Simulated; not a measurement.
LiF

Input file:

```
crystal:
  lattice:
    - [1.98392167955, 1.98392167955, 0.0]
    - [-1.98392167955, 1.98392167955, 0.0]
    - [0.0, 1.98392167955, 2.01598506023]
  atoms:
    - { symbol: Li, position: [0.0, 0.0, 0.0] }
    - { symbol: F, position: [0.5, 0.5, 0.0] }
kpoints:
  mp_grid: { grid: [10, 10, 10] }
scf:
  occupations: { method: fixed }
hamiltonian:
  xc: pbesol
  pseudopotentials: { kind: paw }
relax:
  f_tol: 0.002
  max_steps: 80
  cell: { fix: [a, b, gamma] }
output:
  forces: true
  stress: true
  write_density: true
  write_potential: true
  elf: true
  volumetric_format: npy
```

Run with:

```sh
dft run input.yaml --threads 1 --pin off --max-ram 3072MiB --backend cpu --events-out ev --progress --plain --runs-dir out
```

Below, planes, directions and counts refer to the conventional cell (a = 2.81 Å, b = 2.81 Å, c = 4.04 Å, α = 90.00°, β = 90.00°, γ = 90.00°).

The fields are those of the relaxed geometry.

Space group I4/mmm; changed on purpose from its base cell (in-plane strain -0.01, out-of-plane length and atoms relaxed by PAW).

These are results of DFT, PBEsol, PAW with the program's default frozen-core files, scalar-relativistic; relaxation of cell and atoms, not measurements.

In a PAW calculation such maps are meaningful between the atoms, not at the nuclei.

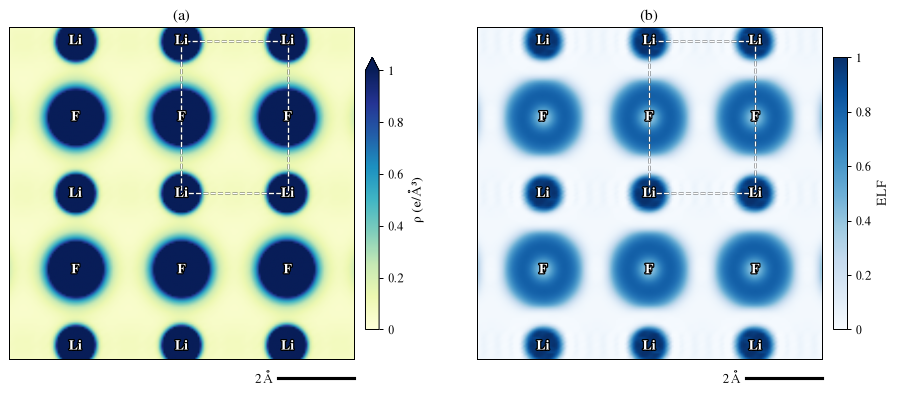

Figure 1. (a) valence electron density; (b) electron localisation function on the (100) plane of the conventional cell.

Describe what can be read from this map.

Answer. Atoms in the plane: Li and F. Between the atoms the lowest density in this plane is 0.04 e/Å³. The features right at Li lie inside the PAW spheres, where the map follows smoothed inner orbitals and isn't to be read closely.

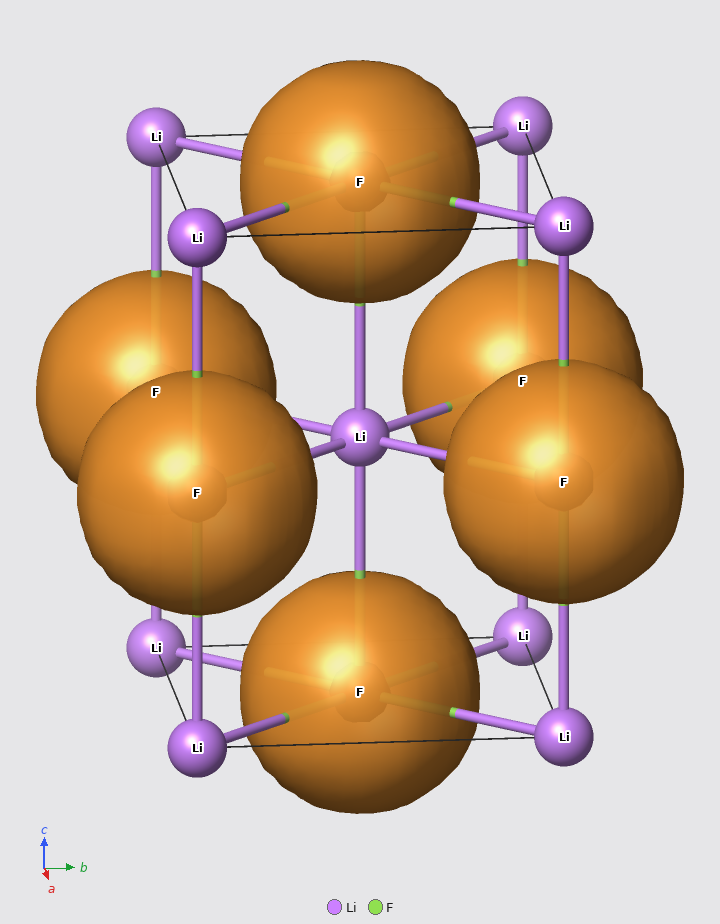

Figure 2. Isosurface of the electron localisation function at 0.6 (orange), seen at an oblique angle. Core shells and regions of very low density are left out. Sticks mark near contacts.

What do the ELF domains correspond to?

Answer. The surface consists of two regions wrapped around F (the valence shell of each), counted in one cell of 4 atoms. Any copies at cell faces, edges or corners count once. Profiles from the grid: Li–F (1.98 Å): the ELF peaks at about 0.80 in the valence shell of F, 0.6 Å from its nucleus, and falls to about 0 next to Li: a largely ionic contact.

Does the calculation give a band gap?

Answer. It is gapped, with a Kohn–Sham gap of 9.1 eV on the k-point mesh (the band edges may lie off the mesh, which would make the gap smaller).

Run time: the PBEsol relaxation behind this (2 atoms in its input) needed 3.5 s of wall time on one thread of Intel Xeon Platinum 8488C (Sapphire Rapids), with a peak memory of 0.34 GiB. The host was shared, so the time is rough. The program was a development build.
